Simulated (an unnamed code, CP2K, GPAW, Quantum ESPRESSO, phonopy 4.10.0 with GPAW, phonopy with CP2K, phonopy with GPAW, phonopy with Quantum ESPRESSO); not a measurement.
## TlBr: heat capacity C_V against temperature, fitted and tested on a withheld row

System: TlBr, 1 Tl and 1 Br in the cell, space group Fm-3m. Cell as run: a = 4.536, b = 4.536, c = 4.536 Å, angles 60.0, 60.0, 60.0°, 2 atoms.

Method: DFT LDA, scalar-relativistic, plane waves, GPAW PAW setups (phonopy 4.10.0 with GPAW 26.7.0). Settings shared by all rows: cutoff 500 eV, smearing width 0.01 eV, 3×3×3 k-mesh, own relaxed cell on, 2×2×2 supercell, displacement 0.01 Å, n displaced cells 2. These are harmonic frequencies at zero temperature: anharmonic shifts and linewidths and thermal expansion are left out. Spin-orbit coupling is left out, which can matter for the heavy elements here. The structure comes from a database and need not be the phase that is stable at ambient conditions.

Harmonic thermodynamic functions per atom, summed by phonopy over a mesh off the zone centre; melting is ignored.

The table, with one value held back:

```
temperature (K)  heat capacity C_V (J/mol-atom/K)
              0                              0.00
             50                             19.45
            100                             23.34
            200                             24.52
            300                             24.76
            400                             24.84
            500                             24.88
            600                             24.90
            700                             24.91
            800                             24.92
            900                             24.92
           1000                                 ?
```

Fit the rows given and predict the heat capacity C_V at temperature = 1000 K.

**Law.** At high temperature the harmonic heat capacity approaches 3R as C_V = 3R (1 − Θ²/20T² + b/T⁴), a parabola in 1/T², with Θ the second-moment Debye temperature. Only rows above 0.85 × 3R are used. In symbols, C_V = c0 + c1 w + c2 w², w = 10⁴/T², with heat capacity C_V in J/mol-atom/K.

**Fit.** Least squares on 9 rows gives c0 = 24.9465, c1 = -1.7255 and c2 = 0.11892.

```
temperature (K)         w  computed     fit  computed − fit
            100         1     23.34  23.340           0.000
            200      0.25     24.52  24.523          -0.003
            300   0.11111     24.76  24.756           0.004
            400    0.0625     24.84  24.839           0.001
            500      0.04     24.88  24.878           0.002
            600  0.027778     24.90  24.899           0.001
            700  0.020408     24.91  24.911          -0.001
            800  0.015625     24.92  24.920           0.000
            900  0.012346     24.92  24.925          -0.005
```

The intercept, 24.95, stands against 3R = 24.94 J/(mol K). From the linear term, Θ = √(−20 × 10⁴ c1 / c0) = 118 K.

**Prediction.** At temperature = 1000 K, w = 0.01, so the law predicts 24.929 J/mol-atom/K. The computed value is 24.93 J/mol-atom/K, within one unit of its last digit of the prediction. The row lies beyond the fitted rows, so this is an extrapolation. The miss is of the size of the rounding of the printed values.

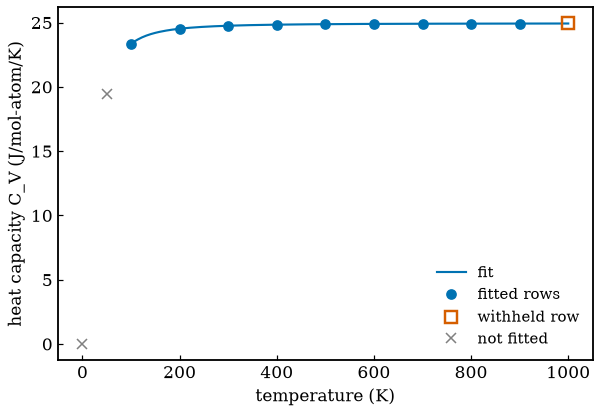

The rows, the fitted law and the withheld row.

Cost of the run (GPAW, forces on displaced supercells, LDA, TlBr, 2 atoms in the unit cell, k-mesh 3×3×3, supercell 2×2×2): 83 s of wall time on 4 MPI ranks of AMD EPYC 9B45 (Zen 5), shared host.

[Host names and launcher messages were left out of these logs when they were recorded.]

[Logs are printed without paths, hosts, clocks, repeated set-up lines and the standing remarks that a program may print on its own settings, such as how far it seeks lower states.]

[Hosts, paths, dates, database ids (printed as entryN), source tags and the programs' standing remarks are cut or masked in the printed files.]

[This study's Quantum ESPRESSO runs used version 7.5.]
